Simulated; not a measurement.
# CH6AlNO: a spread of methods and bases

Aim: run CH6AlNO under a spread of inputs, and see what each costs and gives.

Program: an electronic-structure code, Gaussian basis. Level of theory: the settings change from run to run. These are calculated values, not measurements.

**1. The relaxed structure**

The structure was relaxed beforehand with PBE0-D4 in a triple-zeta def2 set.

SMILES `OC[NH][AlH2]`, 10 atoms, charge 0, spin multiplicity 1.

Atoms are counted from 1 here; the program's logs count them from 0.

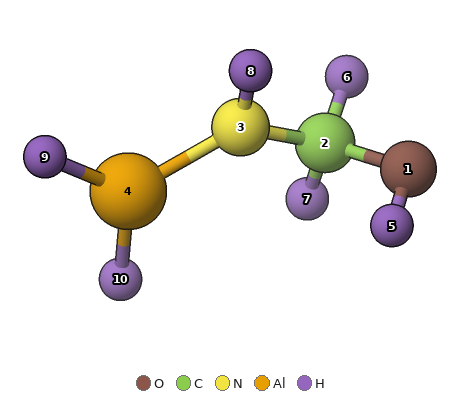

The geometry (oxygen brown, carbon green, nitrogen yellow, aluminium amber, hydrogen purple); atoms are numbered from 1 in the order of the file.

**2. RPBE/cc-pVTZ**

The input, in.yaml:

```yaml
crystal:
  periodic: [false, false, false]
  atoms:
    - {symbol: O, position_ang: [0.089539, -0.030174, -2.096214]}
    - {symbol: C, position_ang: [0.617023, -0.408973, -0.845380]}
    - {symbol: N, position_ang: [-0.366832, -0.456333, 0.195483]}
    - {symbol: Al, position_ang: [-0.422279, 0.500655, 1.689482]}
    - {symbol: H, position_ang: [-0.356375, 0.813938, -1.977466]}
    - {symbol: H, position_ang: [1.066111, -1.390898, -1.025149]}
    - {symbol: H, position_ang: [1.415586, 0.276558, -0.530585]}
    - {symbol: H, position_ang: [-1.072810, -1.154493, 0.002847]}
    - {symbol: H, position_ang: [-1.603991, 0.217058, 2.701841]}
    - {symbol: H, position_ang: [0.717129, 1.581362, 1.888141]}
basis:
  gaussian: {orbitals: cc-pVTZ}
hamiltonian: {xc: {name: RPBE}}
```

Started as:

```console
$ dft run in.yaml --threads 2 --pin off --events-out ev --progress --plain --max-ram 4352MiB
```

The log of the run:

```text
Functional definition: RPBE
  name "RPBE"
  cite "Hammer, Hansen & Nørskov, Phys. Rev. B 59, 7413 (1999) doi:10.1103/PhysRevB.59.7413"
  cite "Perdew, Burke & Ernzerhof, Phys. Rev. Lett. 77, 3865 (1996) doi:10.1103/PhysRevLett.77.3865"
  parameter kappa = 0.804
  parameter beta = 0.06672455060314922
  exchange = rpbe_x(kappa = kappa, mu = beta*pi^2/3)
  correlation = pbe_c(beta = beta)
1139 factors; their error is unknown
mean field evaluation 1: about -11258.3192 eV, gradient 7.8e1 eV
mean field evaluation 2: about -11196.1775 eV, gradient 1.6e2 eV
mean field evaluation 4: about -11270.0067 eV, gradient 1.3e1 eV
mean field evaluation 8: about -11270.3369 eV, gradient 1.0e-1 eV
mean field evaluation 16: about -11270.3131 eV, gradient 3.5e-4 eV
mean field -11270.31310778 eV, -414.1763674185 hartree, gradient 7.7e-5 eV, S^2 0.000000; 0 other end points of the search recorded, 0 dependent functions left out
reference -11270.31315434 eV, -414.1763691292 hartree; 20, 20 occupied and 188, 188 virtual orbitals, 1139 factors
Total energy: -11270.31315434 eV, -414.1763691292 hartree
```

Run time: 2.1 s. Hardware: 2 threads of AMD EPYC 7R32, shared host.

**3. rPW86-PBE/def2-TZVP**

Set apart from the defaults: charge -1, multiplicity 2, restricted open-shell orbitals, atoms shaken by 0.08 Å.

The input, in.yaml:

```yaml
crystal:
  periodic: [false, false, false]
  atoms:
    - {symbol: O, position_ang: [0.026132, -0.024371, -2.067354]}
    - {symbol: C, position_ang: [0.641392, -0.318004, -0.738769]}
    - {symbol: N, position_ang: [-0.255683, -0.528904, 0.088535]}
    - {symbol: Al, position_ang: [-0.486939, 0.533202, 1.669719]}
    - {symbol: H, position_ang: [-0.406602, 0.673991, -1.978128]}
    - {symbol: H, position_ang: [1.066772, -1.270104, -0.918508]}
    - {symbol: H, position_ang: [1.286707, 0.258533, -0.465792]}
    - {symbol: H, position_ang: [-1.055957, -1.157110, 0.116196]}
    - {symbol: H, position_ang: [-1.551712, 0.228903, 2.784211]}
    - {symbol: H, position_ang: [0.622662, 1.546564, 1.984639]}
basis:
  gaussian: {orbitals: def2-TZVP}
total_charge: -1
magnetization: {spin_polarized: false, initial_magnetization: 1}
hamiltonian: {xc: {name: rPW86-PBE}}
output: {forces: true}
```

The command is unchanged.

The log of the run, cut to the lines that bear on the results:

```text
Functional definition: rPW86-PBE
  name "rPW86-PBE"
  cite "Murray, Lee & Langreth, J. Chem. Theory Comput. 5, 2754 (2009) doi:10.1021/ct900365q"
  cite "Perdew, Burke & Ernzerhof, Phys. Rev. Lett. 77, 3865 (1996) doi:10.1103/PhysRevLett.77.3865"
  parent pbe
[...]
1009 factors; their error is unknown
[...]
mean field -11284.78970939 eV, -414.7083727150 hartree, gradient 3.6e-5 eV, S^2 0.750000; 3 other end points of the search recorded, 0 dependent functions left out
[...]
reference -11284.78982913 eV, -414.7083771152 hartree; 21, 20 occupied and 145, 146 virtual orbitals, 1009 factors
Total energy: -11284.78982913 eV, -414.7083771152 hartree
Atom 0 at     0.026132    -0.024371    -2.067354 Å, force     6.806593    -9.081317    -2.875155 eV/Å
Atom 1 at     0.641392    -0.318004    -0.738769 Å, force    -3.072060    -7.167747    -8.462457 eV/Å
Atom 2 at    -0.255683    -0.528904     0.088535 Å, force    -7.709938     0.744403    10.129418 eV/Å
Atom 3 at    -0.486939     0.533202     1.669719 Å, force    -0.581034     0.232126    -0.652204 eV/Å
Atom 4 at    -0.406602     0.673991    -1.978128 Å, force    -6.226779     9.925159     1.442673 eV/Å
Atom 5 at     1.066772    -1.270104    -0.918508 Å, force     1.911340    -1.462177    -1.475585 eV/Å
Atom 6 at     1.286707     0.258533    -0.465792 Å, force     7.434374     7.317535     2.803940 eV/Å
Atom 7 at    -1.055957    -1.157110     0.116196 Å, force     0.813915    -0.501908    -1.273079 eV/Å
Atom 8 at    -1.551712     0.228903     2.784211 Å, force    -0.316540    -0.509612     0.238593 eV/Å
Atom 9 at     0.622662     1.546564     1.984639 Å, force     0.940128     0.503537     0.123856 eV/Å
Dipole moment:     0.224574    -0.492151    -0.885261 e Å
```

It took 12 s on 2 threads of AMD EPYC 7R32, shared host.

Largest force 12.752 eV/Å.

**4. SVWN5/STO-3G**

This run has finite nuclei, the search for lower states set to off.

The input, in.yaml:

```yaml
crystal:
  periodic: [false, false, false]
  atoms:
    - {symbol: O, position_ang: [0.089539, -0.030174, -2.096214]}
    - {symbol: C, position_ang: [0.617023, -0.408973, -0.845380]}
    - {symbol: N, position_ang: [-0.366832, -0.456333, 0.195483]}
    - {symbol: Al, position_ang: [-0.422279, 0.500655, 1.689482]}
    - {symbol: H, position_ang: [-0.356375, 0.813938, -1.977466]}
    - {symbol: H, position_ang: [1.066111, -1.390898, -1.025149]}
    - {symbol: H, position_ang: [1.415586, 0.276558, -0.530585]}
    - {symbol: H, position_ang: [-1.072810, -1.154493, 0.002847]}
    - {symbol: H, position_ang: [-1.603991, 0.217058, 2.701841]}
    - {symbol: H, position_ang: [0.717129, 1.581362, 1.888141]}
basis:
  gaussian: {orbitals: STO-3G, nuclear_model: gaussian}
hamiltonian: {xc: {name: SVWN5}}
scf: {lower_state_search: off}
output: {forces: true}
```

Same command.

The log of the run, cut to the lines that bear on the results:

```text
Functional definition: SVWN5
  name "SVWN5"
  cite "Dirac, Proc. Camb. Phil. Soc. 26, 376 (1930) doi:10.1017/S0305004100016108"
  cite "Slater, Phys. Rev. 81, 385 (1951) doi:10.1103/PhysRev.81.385"
  cite "Vosko, Wilk & Nusair, Can. J. Phys. 58, 1200 (1980) doi:10.1139/p80-159"
[...]
393 factors; integrals over basis functions are off by at most 4.5e-5 eV
[...]
mean field -11059.89932142 eV, -406.4438033932 hartree, gradient 1.9e-6 eV, S^2 0.000000; 0 other end points of the search recorded, 0 dependent functions left out
[...]
reference -11059.89934327 eV, -406.4438041962 hartree; 20, 20 occupied and 10, 10 virtual orbitals, 393 factors
Total energy: -11059.89934327 eV, -406.4438041962 hartree
Atom 0 at     0.089539    -0.030174    -2.096214 Å, force     1.162374    -3.408192    -2.938764 eV/Å
Atom 1 at     0.617023    -0.408973    -0.845380 Å, force     0.096810     0.496894     0.153859 eV/Å
Atom 2 at    -0.366832    -0.456333     0.195483 Å, force     0.126485     1.788657     2.707959 eV/Å
Atom 3 at    -0.422279     0.500655     1.689482 Å, force     0.074069     0.263147     0.292971 eV/Å
Atom 4 at    -0.356375     0.813938    -1.977466 Å, force    -1.557305     3.309452     1.101746 eV/Å
Atom 5 at     1.066111    -1.390898    -1.025149 Å, force     0.481802    -0.844063    -0.264785 eV/Å
Atom 6 at     1.415586     0.276558    -0.530585 Å, force     0.772658     0.499664     0.588725 eV/Å
Atom 7 at    -1.072810    -1.154493     0.002847 Å, force    -1.178140    -1.266060    -0.367941 eV/Å
Atom 8 at    -1.603991     0.217058     2.701841 Å, force     1.081778     0.223967    -1.020898 eV/Å
Atom 9 at     0.717129     1.581362     1.888141 Å, force    -1.060532    -1.063466    -0.252872 eV/Å
Dipole moment:    -0.107900     0.058940     0.144328 e Å
Checks for a lower state left out: stability, starts, cluster_reference, orbital_swaps, neighbouring_geometries, increment
```

Wall time 0.45 s (2 threads of AMD EPYC 7R32, shared host).

Largest force 4.648 eV/Å, dipole 0.91 D.

**5. PBE0/def2-mTZVP**

This run has atoms shaken by 0.08 Å, the search for lower states set to full.

The input, in.yaml:

```yaml
crystal:
  periodic: [false, false, false]
  atoms:
    - {symbol: O, position_ang: [-0.004532, 0.126937, -2.075014]}
    - {symbol: C, position_ang: [0.557007, -0.399567, -0.829777]}
    - {symbol: N, position_ang: [-0.211189, -0.511536, 0.187610]}
    - {symbol: Al, position_ang: [-0.520554, 0.632370, 1.709849]}
    - {symbol: H, position_ang: [-0.433766, 0.920774, -2.031203]}
    - {symbol: H, position_ang: [1.098574, -1.427937, -0.795203]}
    - {symbol: H, position_ang: [1.351814, 0.263847, -0.480902]}
    - {symbol: H, position_ang: [-1.057452, -1.082083, -0.042861]}
    - {symbol: H, position_ang: [-1.728749, 0.207783, 2.752384]}
    - {symbol: H, position_ang: [0.772964, 1.464228, 1.939691]}
basis:
  gaussian: {orbitals: def2-mTZVP}
hamiltonian: {xc: {name: PBE0}}
scf: {lower_state_search: full}
```

Launched as before.

The log of the run:

```text
Functional definition: PBE0
  name "PBE0"
  cite "Adamo & Barone, J. Chem. Phys. 110, 6158 (1999) doi:10.1063/1.478522"
  cite "Perdew, Burke & Ernzerhof, Phys. Rev. Lett. 77, 3865 (1996) doi:10.1103/PhysRevLett.77.3865"
  parent pbe
  parameter a = 0.25
  parameter kappa = 0.804
  parameter beta = 0.06672455060314922
  exchange = (1 - a)*pbe_x(kappa = kappa, mu = beta*pi^2/3) + a*exact_x
  correlation = pbe_c(beta = beta)
989 factors; their error is unknown
mean field evaluation 1: about -11250.3909 eV, gradient 7.2e1 eV
mean field evaluation 2: about -11211.7157 eV, gradient 1.3e2 eV
mean field evaluation 4: about -11260.1377 eV, gradient 1.3e1 eV
mean field evaluation 8: about -11260.3979 eV, gradient 1.6e-1 eV
mean field evaluation 16: about -11260.4400 eV, gradient 3.4e-5 eV
mean field -11260.43999118 eV, -413.8135370757 hartree, gradient 3.4e-5 eV, S^2 0.000000; 0 other end points of the search recorded, 0 dependent functions left out
reference -11260.44002557 eV, -413.8135383392 hartree; 20, 20 occupied and 82, 82 virtual orbitals, 989 factors
Total energy: -11260.44002557 eV, -413.8135383392 hartree
```

Wall time 1.4 s (2 threads of AMD EPYC 7R32, shared host).

**6. PBE0/cc-pVTZ**

This run has D3(BJ) dispersion, relativity set to none.

The input, in.yaml:

```yaml
crystal:
  periodic: [false, false, false]
  atoms:
    - {symbol: O, position_ang: [0.089539, -0.030174, -2.096214]}
    - {symbol: C, position_ang: [0.617023, -0.408973, -0.845380]}
    - {symbol: N, position_ang: [-0.366832, -0.456333, 0.195483]}
    - {symbol: Al, position_ang: [-0.422279, 0.500655, 1.689482]}
    - {symbol: H, position_ang: [-0.356375, 0.813938, -1.977466]}
    - {symbol: H, position_ang: [1.066111, -1.390898, -1.025149]}
    - {symbol: H, position_ang: [1.415586, 0.276558, -0.530585]}
    - {symbol: H, position_ang: [-1.072810, -1.154493, 0.002847]}
    - {symbol: H, position_ang: [-1.603991, 0.217058, 2.701841]}
    - {symbol: H, position_ang: [0.717129, 1.581362, 1.888141]}
basis:
  gaussian: {orbitals: cc-pVTZ}
hamiltonian: {xc: {name: PBE0}, dispersion: d3bj, pseudopotentials: {relativity: none}}
```

Same command.

The log of the run:

```text
Functional definition: PBE0
  name "PBE0"
  cite "Adamo & Barone, J. Chem. Phys. 110, 6158 (1999) doi:10.1063/1.478522"
  cite "Perdew, Burke & Ernzerhof, Phys. Rev. Lett. 77, 3865 (1996) doi:10.1103/PhysRevLett.77.3865"
  parent pbe
  parameter a = 0.25
  parameter kappa = 0.804
  parameter beta = 0.06672455060314922
  exchange = (1 - a)*pbe_x(kappa = kappa, mu = beta*pi^2/3) + a*exact_x
  correlation = pbe_c(beta = beta)
1163 factors; their error is unknown
mean field evaluation 1: about -11254.6565 eV, gradient 6.5e1 eV
mean field evaluation 2: about -11234.9369 eV, gradient 1.1e2 eV
mean field evaluation 4: about -11262.5220 eV, gradient 8.6e0 eV
mean field evaluation 8: about -11262.6414 eV, gradient 1.3e-1 eV
mean field evaluation 16: about -11262.6519 eV, gradient 2.9e-5 eV
mean field -11262.65191560 eV, -413.8948237985 hartree, gradient 2.9e-5 eV, S^2 0.000000; 0 other end points of the search recorded, 0 dependent functions left out
reference -11262.65195010 eV, -413.8948250666 hartree; 20, 20 occupied and 188, 188 virtual orbitals, 1163 factors
Total energy: -11262.79470612 eV, -413.9000712535 hartree
```

Wall time 2.6 s (2 threads of AMD EPYC 7R32, shared host).

(Part 1 of 2 ends here.)
